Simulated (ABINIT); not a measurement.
## Effective mass calculation of PtS2 (part 1 of 3)

The run: effective mass calculation of PtS2 (P-3m1, 3 atoms in the cell). Method and program: Kohn-Sham DFT of a periodic cell, PBE, PseudoDojo NC SR PBE v0.4.1 standard, no spin polarisation (ABINIT 10.8.3).

The structure derives from an entry of the Crystallography Open Database.

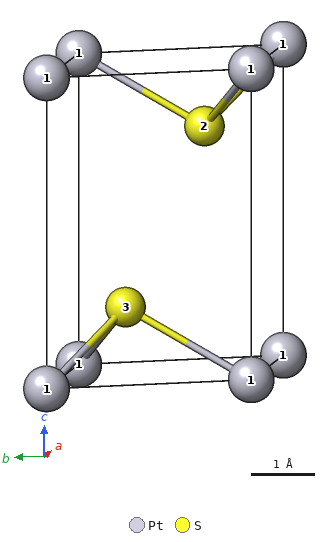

Fig. 1: The structure as given in the input (ball-and-stick view of the cell of the calculation, seen at an oblique angle; atoms are numbered from 1 in the order of the input). An atom can appear more than once, as a periodic image.

Input
```
# Datasets
ndtset 3

# Pseudopotentials
pp_dirpath "./"
pseudos "Pt.upf, S.upf"

# Structure
acell 3*1.0
rprim
     6.6956776048     0.0000000000     0.0000000000
    -3.3478388024     5.7986269013     0.0000000000
     0.0000000000     0.0000000000     9.5219519968
ntypat 2
znucl 78 16
natom 3
typat 1 2 2
xred
            0.0            0.0            0.0
            2/3            1/3   0.7730000000
            1/3            2/3   0.2270000000

# Plane-wave basis
ecut 35.0

# Exchange and correlation
ixc 11

# Bands and occupations
occopt 1

# SCF cycle
nstep 80
diemac 6.0

# Output
iomode 3
prteig 0
prtebands 0

# Dataset 1: ground state
kptopt1 1
ngkpt1 6 6 4
nshiftk1 1
shiftk1 0.0 0.0 0.0
nband1 15
tolvrs1 1.0e-14
prtden1 1
prtwf1 0

# Datasets 2 and 3: the band edges
kptopt2 0
nkpt2 2
kpt2
  -0.1428571400 0.0 1/4
  -0.2857142900 0.0 1/4
istwfk2 2*1
nband2 20
getden2 1
kptopt3 0
nkpt3 2
kpt3
  -0.1428571400 0.0 1/4
  -0.2857142900 0.0 1/4
istwfk3 2*1
nband3 20
getden3 1

# Dataset 2: bands at fixed density
iscf2 -2
nbdbuf2 2
tolwfr2 1.0e-20
nstep2 200

# Dataset 3: effective masses
iscf3 -3
getwfk3 2
rfelfd3 2
rfdir3 1 1 1
nqpt3 1
qpt3 0.0 0.0 0.0
tolwfr3 1.0e-20
nbdbuf3 2
nstep3 200
efmas3 1
efmas_bands3 15 15 16 16
efmas_calc_dirs3 1
efmas_n_dirs3 5
efmas_dirs3
  1 0 0
  0 1 0
  0 0 1
  1 1 0
  1 1 1
efmas_ntheta3 40
prtwf3 0
prtden3 0
prtpot3 0
```

Command:
```bash
abinit run.abi > log 2>&1
```

The program's output
```
.Version 10.8.3 of ABINIT
 DATASET    1 : space group P-3 m 1 (#164); Bravais hP (primitive hexag.)
================================================================================
 Values of the parameters that define the memory need for DATASET  1.
     intxc =       0    ionmov =       0      iscf =       7    lmnmax =       8
     lnmax =       8     mgfft =      54  mpssoang =       4    mqgrid =    3001
     natom =       3  nloc_mem =       1    nspden =       1   nspinor =       1
    nsppol =       1      nsym =      12    n1xccc =    2501    ntypat =       2
    occopt =       1   xclevel =       2
       mpw =        3693          nfft =       69984          nkpt =          24
================================================================================
================================================================================

 DATASET    2 : space group P-3 m 1 (#164); Bravais hP (primitive hexag.)
================================================================================
 Values of the parameters that define the memory need for DATASET  2.
     intxc =       0    ionmov =       0      iscf =      -2    lmnmax =       8
     lnmax =       8     mgfft =      54  mpssoang =       4    mqgrid =    3001
     natom =       3  nloc_mem =       1    nspden =       1   nspinor =       1
    nsppol =       1      nsym =      12    n1xccc =    2501    ntypat =       2
    occopt =       1   xclevel =       2
       mpw =        3654          nfft =       69984          nkpt =           2
================================================================================
================================================================================

 DATASET    3 : space group P-3 m 1 (#164); Bravais hP (primitive hexag.)
================================================================================
 Values of the parameters that define the memory need for DATASET  3 (RF).
     intxc =       0      iscf =      -3    lmnmax =      32     lnmax =       8
     mgfft =      54  mpssoang =       4    mqgrid =    3001     natom =       3
  nloc_mem =       1    nspden =       1   nspinor =       1    nsppol =       1
      nsym =      12    n1xccc =    2501    ntypat =       2    occopt =       1
   xclevel =       2
      nfft =       69984          nkpt =           2
================================================================================
================================================================================

--------------------------------------------------------------------------------
------------- Echo of variables that govern the present computation ------------
--------------------------------------------------------------------------------
 -outvars: echo values of preprocessed input variables --------
            acell      1.0000000000E+00  1.0000000000E+00  1.0000000000E+00 Bohr
              amu      1.95080000E+02  3.20660000E+01
           diemac      6.00000000E+00
             ecut      3.50000000E+01 Hartree
           getden1          0
           getden2          1
           getden3          1
           getwfk1          0
           getwfk2          0
           getwfk3          2
             iscf1          7
             iscf2         -2
             iscf3         -3
              ixc          11
           jdtset        1    2    3
           kptopt1          1
           kptopt2          0
           kptopt3          0
         kptrlatt        6    0    0      0    6    0      0    0    4
          kptrlen1     3.80878080E+01
          kptrlen2     3.00000000E+01
          kptrlen3     3.00000000E+01
            natom           3
            nband1         15
            nband2         20
            nband3         20
           nbdbuf1          0
           nbdbuf2          2
           nbdbuf3          2
           ndtset           3
            ngfft          36      36      54
             nkpt1         24
             nkpt2          2
             nkpt3          2
             nqpt1          0
             nqpt2          0
             nqpt3          1
            nstep1         80
            nstep2        200
            nstep3        200
             nsym          12
           ntypat           2
        optdriver1          0
        optdriver2          0
        optdriver3          1
           prtden1          1
           prtden2          1
           prtden3          0
        prtebands           0
           prteig           0
            prtwf1          0
            prtwf2          1
            prtwf3          0
           rfelfd1          0
           rfelfd2          0
           rfelfd3          2
            rprim      6.6956776048E+00  0.0000000000E+00  0.0000000000E+00
                      -3.3478388024E+00  5.7986269013E+00  0.0000000000E+00
                       0.0000000000E+00  0.0000000000E+00  9.5219519968E+00
           shiftk1     0.00000000E+00  0.00000000E+00  0.00000000E+00
           shiftk2     5.00000000E-01  5.00000000E-01  5.00000000E-01
           shiftk3     5.00000000E-01  5.00000000E-01  5.00000000E-01
          spgroup         164
           tolvrs1     1.00000000E-14
           tolvrs2     0.00000000E+00
           tolvrs3     0.00000000E+00
           tolwfr1     0.00000000E+00
           tolwfr2     1.00000000E-20
           tolwfr3     1.00000000E-20
            typat      1  2  2
           useylm1          0
           useylm2          0
           useylm3          1
           xangst      0.0000000000E+00  0.0000000000E+00  0.0000000000E+00
                       1.7715999988E+00  1.0228337362E+00  3.8949923974E+00
                      -1.0387714869E-16  2.0456674724E+00  1.1438075992E+00
            xcart      0.0000000000E+00  0.0000000000E+00  0.0000000000E+00
                       3.3478388024E+00  1.9328756338E+00  7.3604688935E+00
                      -1.9629936177E-16  3.8657512675E+00  2.1614831033E+00
             xred      0.0000000000E+00  0.0000000000E+00  0.0000000000E+00
                       6.6666666667E-01  3.3333333333E-01  7.7300000000E-01
                       3.3333333333E-01  6.6666666667E-01  2.2700000000E-01
            znucl       78.00000   16.00000

================================================================================

 chkinp: Checking input parameters for consistency, jdtset=   1.

 chkinp: Checking input parameters for consistency, jdtset=   2.

 chkinp: Checking input parameters for consistency, jdtset=   3.

================================================================================
== DATASET  1 ==================================================================

--- !DatasetInfo
iteration_state: {dtset: 1, }
dimensions: {natom: 3, nkpt: 24, mband: 15, nsppol: 1, nspinor: 1, nspden: 1, mpw: 3693, }
cutoff_energies: {ecut:  35.0, pawecutdg:  -1.0, }
electrons: {nelect:   3.00000000E+01, charge:   0.00000000E+00, occopt:   1.00000000E+00, tsmear:   1.00000000E-02, }
meta: {optdriver: 0, ionmov: 0, optcell: 0, iscf: 7, paral_kgb: 0, }
...

 Exchange-correlation functional for the present dataset will be:
  GGA: Perdew-Burke-Ernzerhof functional - ixc=11
  J.P.Perdew, K.Burke, M.Ernzerhof, PRL 77, 3865 (1996)

 Real(R)+Recip(G) space primitive vectors, cartesian coordinates (Bohr,Bohr^-1):
 R(1)=  6.6956776  0.0000000  0.0000000  G(1)=  0.1493501  0.0862273  0.0000000
 R(2)= -3.3478388  5.7986269  0.0000000  G(2)=  0.0000000  0.1724546  0.0000000
 R(3)=  0.0000000  0.0000000  9.5219520  G(3)=  0.0000000  0.0000000  0.1050205
 Unit cell volume ucvol=  3.6969680E+02 bohr^3
 Angles (23,13,12)=  9.00000000E+01  9.00000000E+01  1.20000000E+02 degrees

 getcut: wavevector=  0.0000  0.0000  0.0000  ngfft=  36  36  54
         ecut(hartree)=     35.000   => boxcut(ratio)=   2.01887

--- Pseudopotential description ------------------------------------------------
- pspini: atom type   1  psp file is ./Pt.upf
  78.00000  18.00000  171031                  znucl, zion, pspdat
12 -101130 3 -1 1374                          pspcod,pspxc,lmax,lloc,mmax
     nproj     2     2     2     2

- pspini: atom type   2  psp file is ./S.upf
  16.00000   6.00000  171031                  znucl, zion, pspdat
12 -101130 2 -1 1146                          pspcod,pspxc,lmax,lloc,mmax
     nproj     2     2     2     0

   1.33729513E+03                                ecore*ucvol(ha*bohr**3)
--------------------------------------------------------------------------------

================================================================================

--- !BeginCycle
iteration_state: {dtset: 1, }
solver: {iscf: 7, nstep: 80, nline: 4, wfoptalg: 0, }
tolerances: {tolvrs: 1.00E-14, }
...

     iter   Etot(hartree)      deltaE(h)  residm     vres2
 ETOT  1  -151.75007252624    -1.518E+02 1.322E-01 3.262E+03
 ETOT  2  -150.98803660001     7.620E-01 4.126E-02 1.117E+04
 ETOT  3  -152.53410198087    -1.546E+00 1.752E-02 8.256E+02
 ETOT  4  -152.67703236015    -1.429E-01 2.969E-02 1.445E+02
 ETOT  5  -152.68213141605    -5.099E-03 4.855E-04 1.116E+02
 ETOT  6  -152.69785831576    -1.573E-02 3.873E-04 1.273E+00
 ETOT  7  -152.69822660402    -3.683E-04 3.456E-05 1.865E-01
 ETOT  8  -152.69825260173    -2.600E-05 1.069E-05 1.795E-02
 ETOT  9  -152.69825877363    -6.172E-06 1.939E-06 3.150E-03
 ETOT 10  -152.69825949503    -7.214E-07 4.855E-07 4.864E-04
 ETOT 11  -152.69825963992    -1.449E-07 1.400E-07 7.761E-05
 ETOT 12  -152.69825968311    -4.318E-08 3.812E-08 7.835E-07
 ETOT 13  -152.69825968967    -6.560E-09 1.220E-08 2.140E-07
 ETOT 14  -152.69825969141    -1.745E-09 3.445E-09 6.216E-08
 ETOT 15  -152.69825969188    -4.738E-10 1.103E-09 3.586E-09
 ETOT 16  -152.69825969202    -1.377E-10 3.270E-10 9.108E-09
 ETOT 17  -152.69825969206    -3.450E-11 1.011E-10 7.224E-10
 ETOT 18  -152.69825969207    -1.370E-11 2.961E-11 3.970E-10
 ETOT 19  -152.69825969207     1.478E-12 9.733E-12 8.991E-11
 ETOT 20  -152.69825969207    -4.093E-12 2.763E-12 4.181E-11
 ETOT 21  -152.69825969207    -9.095E-13 8.962E-13 1.022E-12
 ETOT 22  -152.69825969208    -2.871E-12 2.604E-13 5.001E-12
 ETOT 23  -152.69825969207     4.292E-12 8.197E-14 2.960E-13
 ETOT 24  -152.69825969208    -4.803E-12 2.503E-14 3.131E-13
 ETOT 25  -152.69825969207     7.645E-12 7.607E-15 9.717E-15

 At SCF step   25       vres2   =  9.72E-15 < tolvrs=  1.00E-14 =>converged.

 Cartesian components of stress tensor (hartree/bohr^3)
  sigma(1 1)= -3.76349469E-04  sigma(3 2)=  0.00000000E+00
  sigma(2 2)= -3.76349469E-04  sigma(3 1)=  0.00000000E+00
  sigma(3 3)= -3.22231301E-04  sigma(2 1)=  0.00000000E+00

--- !ResultsGS
iteration_state: {dtset: 1, }
comment   : Summary of ground state results
lattice_vectors:
- [  6.6956776,   0.0000000,   0.0000000, ]
- [ -3.3478388,   5.7986269,   0.0000000, ]
- [  0.0000000,   0.0000000,   9.5219520, ]
lattice_lengths: [   6.69568,    6.69568,    9.52195, ]
lattice_angles: [ 90.000,  90.000, 120.000, ] # degrees, (23, 13, 12)
lattice_volume:   3.6969680E+02
convergence: {deltae:  7.645E-12, res2:  9.717E-15, residm:  7.607E-15, diffor: null, }
etotal    :  -1.52698260E+02
entropy   :   0.00000000E+00
fermie    :   2.84363517E-01
cartesian_stress_tensor: # hartree/bohr^3
- [ -3.76349469E-04,   0.00000000E+00,   0.00000000E+00, ]
- [  0.00000000E+00,  -3.76349469E-04,   0.00000000E+00, ]
- [  0.00000000E+00,   0.00000000E+00,  -3.22231301E-04, ]
pressure_GPa:   1.0542E+01
xred      :
- [  0.0000E+00,   0.0000E+00,   0.0000E+00, Pt]
- [  6.6667E-01,   3.3333E-01,   7.7300E-01,  S]
- [  3.3333E-01,   6.6667E-01,   2.2700E-01,  S]
cartesian_forces: # hartree/bohr
- [ -1.34048928E-29,  -6.96538664E-29,  -0.00000000E+00, ]
- [  6.70244642E-30,   3.48269332E-29,  -2.42137897E-02, ]
- [  6.70244642E-30,   3.48269332E-29,   2.42137897E-02, ]
force_length_stats: {min:   7.09320256E-29, max:   2.42137897E-02, mean:   1.61425265E-02, }
...

 Integrated electronic density in atomic spheres:
 ------------------------------------------------
 Atom  Sphere_radius  Integrated_density
    1        2.00000         14.49050970
    2        2.00000          3.92464524
    3        2.00000          3.92464524
================================================================================

 ----iterations are completed or convergence reached----

 Mean square residual over all n,k,spin=   24.508E-18; max=  76.066E-16
 reduced coordinates (array xred) for    3 atoms
       0.000000000000      0.000000000000      0.000000000000
       0.666666666667      0.333333333333      0.773000000000
       0.333333333333      0.666666666667      0.227000000000
 rms dE/dt=  1.0869E-01; max dE/dt=  2.3056E-01; dE/dt below (all hartree)
    1       0.000000000000      0.000000000000      0.000000000000
    2      -0.000000000000     -0.000000000000      0.230562543572
    3      -0.000000000000     -0.000000000000     -0.230562543572

 cartesian coordinates (angstrom) at end:
    1      0.00000000000000     0.00000000000000     0.00000000000000
    2      1.77159999880500     1.02283373620511     3.89499239737218
    3     -0.00000000000000     2.04566747241022     1.14380759922831

 cartesian forces (hartree/bohr) at end:
    1     -0.00000000000000    -0.00000000000000    -0.00000000000000
    2      0.00000000000000     0.00000000000000    -0.02421378974075
    3      0.00000000000000     0.00000000000000     0.02421378974075
 frms,max,avg= 1.1414490E-02 2.4213790E-02   0.000E+00  0.000E+00  0.000E+00 h/b

 cartesian forces (eV/Angstrom) at end:
    1     -0.00000000000000    -0.00000000000000    -0.00000000000000
    2      0.00000000000000     0.00000000000000    -1.24512313075098
    3      0.00000000000000     0.00000000000000     1.24512313075098
 frms,max,avg= 5.8695667E-01 1.2451231E+00   0.000E+00  0.000E+00  0.000E+00 e/A
 length scales=  1.000000000000  1.000000000000  1.000000000000 bohr
              =  0.529177210544  0.529177210544  0.529177210544 angstroms
 Fermi (or HOMO) energy (hartree) =   0.28436   Average Vxc (hartree)=  -0.40225
 Eigenvalues (hartree) for nkpt=  24  k points:
 kpt#   1, nband= 15, wtk=  0.00694, kpt=  0.0000  0.0000  0.0000 (reduced coord)
  -3.37715   -1.69374   -1.69374   -1.68725   -0.28743   -0.16785    0.02600    0.02600
   0.03107    0.13886    0.13886    0.21948    0.24270    0.24270    0.28036
 prteigrs : prtvol=0 or 1, do not print more k-points.

--- !EnergyTerms
iteration_state     : {dtset: 1, }
comment             : Components of total free energy in Hartree
kinetic             :  4.50549856392583E+01
hartree             :  4.46912431234601E+01
xc                  : -3.01663071347592E+01
Ewald energy        : -8.93083635253723E+01
psp_core            :  3.61727540655357E+00
local_psp           : -1.37622106398120E+02
non_local_psp       :  1.10350131969097E+01
total_energy        : -1.52698259692069E+02
total_energy_eV     : -4.15513132357001E+03
band_energy         : -1.53294394235535E+01
...

 Cartesian components of stress tensor (hartree/bohr^3)
  sigma(1 1)= -3.76349469E-04  sigma(3 2)=  0.00000000E+00
  sigma(2 2)= -3.76349469E-04  sigma(3 1)=  0.00000000E+00
  sigma(3 3)= -3.22231301E-04  sigma(2 1)=  0.00000000E+00

-Cartesian components of stress tensor (GPa)         [Pressure=  1.0542E+01 GPa]
- sigma(1 1)= -1.10725837E+01  sigma(3 2)=  0.00000000E+00
- sigma(2 2)= -1.10725837E+01  sigma(3 1)=  0.00000000E+00
- sigma(3 3)= -9.48037219E+00  sigma(2 1)=  0.00000000E+00

================================================================================
== DATASET  2 ==================================================================

--- !DatasetInfo
iteration_state: {dtset: 2, }
dimensions: {natom: 3, nkpt: 2, mband: 20, nsppol: 1, nspinor: 1, nspden: 1, mpw: 3654, }
cutoff_energies: {ecut:  35.0, pawecutdg:  -1.0, }
electrons: {nelect:   3.00000000E+01, charge:   0.00000000E+00, occopt:   1.00000000E+00, tsmear:   1.00000000E-02, }
meta: {optdriver: 0, ionmov: 0, optcell: 0, iscf: -2, paral_kgb: 0, }
...

 mkfilename : getden/=0, take file _DEN from output of DATASET   1.
```
